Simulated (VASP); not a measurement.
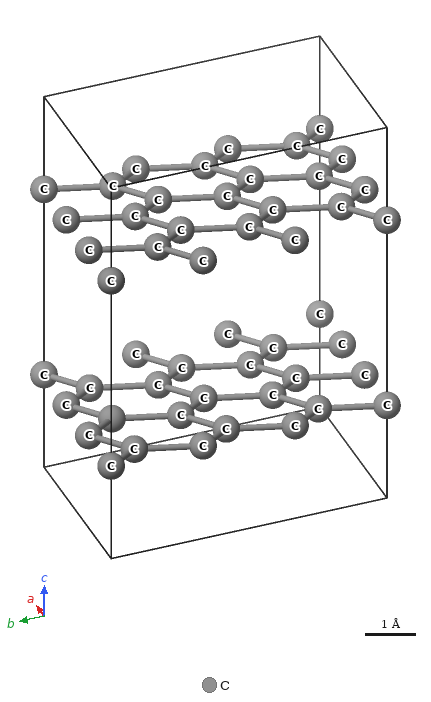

The input geometry (ball-and-stick view of the cell of the calculation, seen at an oblique angle).

## C: core levels calculation (part 1 of 3)

C (P6₃/mmc, 36 atoms in the cell), computed with Kohn-Sham DFT of a periodic cell, PBEsol, VASP PAW PBE potentials, recommended, no spin polarisation (VASP 6.6.1).

The structure derives from a Materials Project entry.

## INCAR
```
SYSTEM = C
PREC = Accurate ; ENCUT = 520
EDIFF = 1E-6 ; ISMEAR = 1
SIGMA = 0.1 ; LREAL = .False.
LASPH = .True. ; NELM = 80
ALGO = Normal ; ISIF = 2
LWAVE = .False. ; LCHARG = .False.
GGA = PS ; ICORELEVEL = 2
CLNT = 1 ; CLN = 1
CLL = 0 ; CLZ = 1
NELECT = 145.0 ; KPAR = 8
```

## KPOINTS
```
Automatic mesh
0
Gamma
  5 5 4
  0 0 0
```

## POSCAR
```
C
1.0
    7.4018737850      0.0000000000      0.0000000000
   -3.7009368920      6.4102107330      0.0000000000
    0.0000000000      0.0000000000      7.8030730000
C C
1 35
Direct
    0.0000000000      0.0000000000      0.2500000000
    0.0000000000      0.3333333333      0.2500000000
    0.0000000000      0.6666666667      0.2500000000
    0.3333333333      0.0000000000      0.2500000000
    0.3333333333      0.3333333333      0.2500000000
    0.3333333333      0.6666666667      0.2500000000
    0.6666666667      0.0000000000      0.2500000000
    0.6666666667      0.3333333333      0.2500000000
    0.6666666667      0.6666666667      0.2500000000
    0.0000000000      0.0000000000      0.7500000000
    0.0000000000      0.3333333333      0.7500000000
    0.0000000000      0.6666666667      0.7500000000
    0.3333333333      0.0000000000      0.7500000000
    0.3333333333      0.3333333333      0.7500000000
    0.3333333333      0.6666666667      0.7500000000
    0.6666666667      0.0000000000      0.7500000000
    0.6666666667      0.3333333333      0.7500000000
    0.6666666667      0.6666666667      0.7500000000
    0.1111111100      0.2222222233      0.2500000000
    0.1111111100      0.5555555567      0.2500000000
    0.1111111100      0.8888888900      0.2500000000
    0.4444444433      0.2222222233      0.2500000000
    0.4444444433      0.5555555567      0.2500000000
    0.4444444433      0.8888888900      0.2500000000
    0.7777777767      0.2222222233      0.2500000000
    0.7777777767      0.5555555567      0.2500000000
    0.7777777767      0.8888888900      0.2500000000
    0.2222222233      0.1111111100      0.7500000000
    0.2222222233      0.4444444433      0.7500000000
    0.2222222233      0.7777777767      0.7500000000
    0.5555555567      0.1111111100      0.7500000000
    0.5555555567      0.4444444433      0.7500000000
    0.5555555567      0.7777777767      0.7500000000
    0.8888888900      0.1111111100      0.7500000000
    0.8888888900      0.4444444433      0.7500000000
    0.8888888900      0.7777777767      0.7500000000
```

Launch command:
```bash
cat potpaw_PBE.64/C/POTCAR potpaw_PBE.64/C/POTCAR > POTCAR
mpirun -np 8 vasp_std > vasp.out
```

## OSZICAR
```
N       E                     dE             d eps       ncg     rms          rms(c)
DAV:   1     0.666758876064E+03    0.66676E+03   -0.73096E+04  2746   0.146E+03
DAV:   2    -0.356436010756E+03   -0.10232E+04   -0.98030E+03  3440   0.318E+02
DAV:   3    -0.431116984107E+03   -0.74681E+02   -0.73747E+02  3204   0.891E+01
DAV:   4    -0.433119396379E+03   -0.20024E+01   -0.19927E+01  3444   0.157E+01
DAV:   5    -0.433189995772E+03   -0.70599E-01   -0.70490E-01  3372   0.272E+00    0.378E+01
DAV:   6    -0.406934720469E+03    0.26255E+02   -0.29114E+01  3180   0.203E+01    0.171E+01
DAV:   7    -0.403479945396E+03    0.34548E+01   -0.34368E+01  3060   0.156E+01    0.101E+01
DAV:   8    -0.403139297643E+03    0.34065E+00   -0.44083E+00  4070   0.728E+00    0.499E+00
DAV:   9    -0.402745020785E+03    0.39428E+00   -0.32648E+00  3737   0.613E+00    0.209E+00
DAV:  10    -0.402721996352E+03    0.23024E-01   -0.39670E-01  3156   0.233E+00    0.442E-01
DAV:  11    -0.402734942041E+03   -0.12946E-01   -0.10154E-01  3164   0.786E-01    0.365E-01
DAV:  12    -0.402736199373E+03   -0.12573E-02   -0.86712E-03  3849   0.301E-01    0.770E-02
DAV:  13    -0.402736479741E+03   -0.28037E-03   -0.18263E-03  3100   0.126E-01    0.560E-02
DAV:  14    -0.402736581820E+03   -0.10208E-03   -0.24766E-04  3374   0.510E-02    0.149E-02
DAV:  15    -0.402736597830E+03   -0.16010E-04   -0.79317E-05  3316   0.280E-02    0.942E-03
DAV:  16    -0.402736596068E+03    0.17618E-05   -0.13502E-05  3244   0.115E-02    0.558E-03
DAV:  17    -0.402736595975E+03    0.92692E-07   -0.55395E-06  3148   0.745E-03
   1 F= -.40273660E+03 E0= -.40273566E+03  d E =-.279307E-02
```

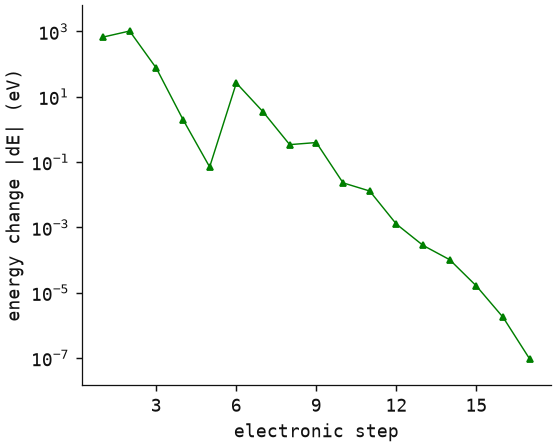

Convergence of the self-consistent field: energy change |dE| against the electronic step. It takes 17 electronic steps. The density is held fixed in the first few steps, and dE rises again when its update begins.

## Parts of OUTCAR
```
SYSTEM = C
   PREC = Accurate
   ENCUT = 520
   EDIFF = 1E-6
   ISMEAR = 1
   LREAL = .False.
   LASPH = .True.
   NELM = 80
   ISIF = 2
   GGA = PS
   NELECT = 145.0

 ion  position               nearest neighbor table
   1  0.000  0.000  0.250-  21 1.42  19 1.42  27 1.42
   2  0.000  0.333  0.250-  19 1.42  25 1.42  20 1.42
   3  0.000  0.667  0.250-  20 1.42  21 1.42  26 1.42
   4  0.333  0.000  0.250-  24 1.42  22 1.42  21 1.42
   5  0.333  0.333  0.250-  22 1.42  19 1.42  23 1.42
   6  0.333  0.667  0.250-  23 1.42  24 1.42  20 1.42
   7  0.667  0.000  0.250-  27 1.42  25 1.42  24 1.42
   8  0.667  0.333  0.250-  25 1.42  26 1.42  22 1.42
   9  0.667  0.667  0.250-  26 1.42  27 1.42  23 1.42
  10  0.000  0.000  0.750-  34 1.42  36 1.42  28 1.42
  11  0.000  0.333  0.750-  35 1.42  34 1.42  29 1.42
  12  0.000  0.667  0.750-  36 1.42  30 1.42  35 1.42
  13  0.333  0.000  0.750-  28 1.42  30 1.42  31 1.42
  14  0.333  0.333  0.750-  29 1.42  28 1.42  32 1.42
  15  0.333  0.667  0.750-  30 1.42  29 1.42  33 1.42
  16  0.667  0.000  0.750-  31 1.42  33 1.42  34 1.42
  17  0.667  0.333  0.750-  32 1.42  31 1.42  35 1.42
  18  0.667  0.667  0.750-  33 1.42  36 1.42  32 1.42
  19  0.111  0.222  0.250-   2 1.42   1 1.42   5 1.42
  20  0.111  0.556  0.250-   3 1.42   6 1.42   2 1.42
  21  0.111  0.889  0.250-   1 1.42   3 1.42   4 1.42
  22  0.444  0.222  0.250-   5 1.42   4 1.42   8 1.42
  23  0.444  0.556  0.250-   6 1.42   5 1.42   9 1.42
  24  0.444  0.889  0.250-   4 1.42   6 1.42   7 1.42
  25  0.778  0.222  0.250-   8 1.42   7 1.42   2 1.42
  26  0.778  0.556  0.250-   9 1.42   3 1.42   8 1.42
  27  0.778  0.889  0.250-   7 1.42   9 1.42   1 1.42
  28  0.222  0.111  0.750-  13 1.42  14 1.42  10 1.42
  29  0.222  0.444  0.750-  14 1.42  11 1.42  15 1.42
  30  0.222  0.778  0.750-  15 1.42  13 1.42  12 1.42
  31  0.556  0.111  0.750-  16 1.42  17 1.42  13 1.42
  32  0.556  0.444  0.750-  17 1.42  18 1.42  14 1.42
  33  0.556  0.778  0.750-  18 1.42  16 1.42  15 1.42
  34  0.889  0.111  0.750-  10 1.42  11 1.42  16 1.42
  35  0.889  0.444  0.750-  11 1.42  17 1.42  12 1.42
  36  0.889  0.778  0.750-  12 1.42  10 1.42  18 1.42

  LATTYP: Found a hexagonal cell.
 ALAT       =     7.4018737850
 C/A-ratio  =     1.0542023853

  Lattice vectors:

 A1 = (   7.4018737850,   0.0000000000,   0.0000000000)
 A2 = (  -3.7009368920,   6.4102107330,   0.0000000000)
 A3 = (   0.0000000000,   0.0000000000,   7.8030730000)

Analysis of symmetry for initial positions (statically):
=====================================================================
 Subroutine PRICEL returns:
 Original cell was already a primitive cell.

 Routine SETGRP: Setting up the symmetry group for a
 hexagonal supercell.

 Subroutine GETGRP returns: Found 12 space group operations
 (whereof  6 operations were pure point group operations)
 out of a pool of 24 trial point group operations.

The static configuration has the point symmetry C_3v.
 The point group associated with its full space group is D_3h.

Analysis of symmetry for dynamics (positions and initial velocities):
=====================================================================
 Subroutine PRICEL returns:
 Original cell was already a primitive cell.

 Routine SETGRP: Setting up the symmetry group for a
 hexagonal supercell.

 Subroutine GETGRP returns: Found 12 space group operations
 (whereof  6 operations were pure point group operations)
 out of a pool of 24 trial point group operations.

The dynamic configuration has the point symmetry C_3v.
 The point group associated with its full space group is D_3h.

 Subroutine INISYM returns: Found 12 space group operations
 (whereof  6 operations are pure point group operations),
 and found     1 'primitive' translations

----------------------------------------------------------------------------------------

                                     Primitive cell

  volume of cell :     370.2369

  direct lattice vectors                    reciprocal lattice vectors
     7.401873785  0.000000000  0.000000000     0.135100926  0.078000556  0.000000000
    -3.700936892  6.410210733  0.000000000     0.000000000  0.156001112  0.000000000
     0.000000000  0.000000000  7.803073000     0.000000000  0.000000000  0.128154639

  length of vectors
     7.401873785  7.401873784  7.803073000     0.156001112  0.156001112  0.128154639

  position of ions in fractional coordinates (direct lattice)
     0.000000000  0.000000000  0.250000000
     1.000000000  0.333333333  0.250000000
     1.000000000  0.666666667  0.250000000
     0.333333333  0.000000000  0.250000000
     0.333333333  0.333333333  0.250000000
     0.333333333  0.666666667  0.250000000
     0.666666667  0.000000000  0.250000000
     0.666666667  0.333333333  0.250000000
     0.666666667  0.666666667  0.250000000
     0.000000000  0.000000000  0.750000000
     1.000000000  0.333333333  0.750000000
     1.000000000  0.666666667  0.750000000
     0.333333333  0.000000000  0.750000000
     0.333333333  0.333333333  0.750000000
     0.333333333  0.666666667  0.750000000
     0.666666667  0.000000000  0.750000000
     0.666666667  0.333333333  0.750000000
     0.666666667  0.666666667  0.750000000
     0.111111110  0.222222223  0.250000000
     0.111111110  0.555555557  0.250000000
     0.111111110  0.888888890  0.250000000
     0.444444443  0.222222223  0.250000000
     0.444444443  0.555555557  0.250000000
     0.444444443  0.888888890  0.250000000
     0.777777777  0.222222223  0.250000000
     0.777777777  0.555555557  0.250000000
     0.777777777  0.888888890  0.250000000
     0.222222223  0.111111110  0.750000000
     0.222222223  0.444444443  0.750000000
     0.222222223  0.777777777  0.750000000
     0.555555557  0.111111110  0.750000000
     0.555555557  0.444444443  0.750000000
     0.555555557  0.777777777  0.750000000
     0.888888890  0.111111110  0.750000000
     0.888888890  0.444444443  0.750000000
     0.888888890  0.777777777  0.750000000

  ion indices of the primitive-cell ions
   primitive index   ion index
                 1           1
                 2           2
                 3           3
                 4           4
                 5           5
                 6           6
                 7           7
                 8           8
                 9           9
                10          10
                11          11
                12          12
                13          13
                14          14
                15          15
                16          16
                17          17
                18          18
                19          19
                20          20
                21          21
                22          22
                23          23
                24          24
                25          25
                26          26
                27          27
                28          28
                29          29
                30          30
                31          31
                32          32
                33          33
                34          34
                35          35
                36          36

----------------------------------------------------------------------------------------

 KPOINTS: Automatic mesh

Automatic generation of k-mesh.
 Grid dimensions read from file:
 generate k-points for:    5    5    4

 Generating k-lattice:

  Cartesian coordinates                     Fractional coordinates (reciprocal lattice)
     0.027020185  0.015600111  0.000000000     0.200000000 -0.000000000  0.000000000
     0.000000000  0.031200222  0.000000000     0.000000000  0.200000000  0.000000000
     0.000000000  0.000000000  0.032038660     0.000000000  0.000000000  0.250000000

  Length of vectors
     0.031200222  0.031200222  0.032038660

  Shift w.r.t. Gamma in fractional coordinates (k-lattice)
     0.000000000  0.000000000  0.000000000

 Subroutine IBZKPT returns following result:
 ===========================================

 Found     15 irreducible k-points:

 Following reciprocal coordinates:
            Coordinates               Weight
  0.000000  0.000000  0.000000      1.000000
  0.200000  0.000000  0.000000      6.000000
  0.400000  0.000000  0.000000      6.000000
  0.200000  0.200000  0.000000      6.000000
  0.400000  0.200000  0.000000      6.000000
  0.000000  0.000000  0.250000      2.000000
  0.200000  0.000000  0.250000     12.000000
  0.400000  0.000000  0.250000     12.000000
  0.200000  0.200000  0.250000     12.000000
  0.400000  0.200000  0.250000     12.000000
  0.000000  0.000000  0.500000      1.000000
  0.200000  0.000000  0.500000      6.000000
  0.400000  0.000000  0.500000      6.000000
  0.200000  0.200000  0.500000      6.000000
  0.400000  0.200000  0.500000      6.000000
```

Time and hardware: the VASP run behind this (36 atoms in its input) took 4.5 min on 8 MPI ranks of Intel Xeon Platinum 8375C (Ice Lake). The host was shared with other jobs.
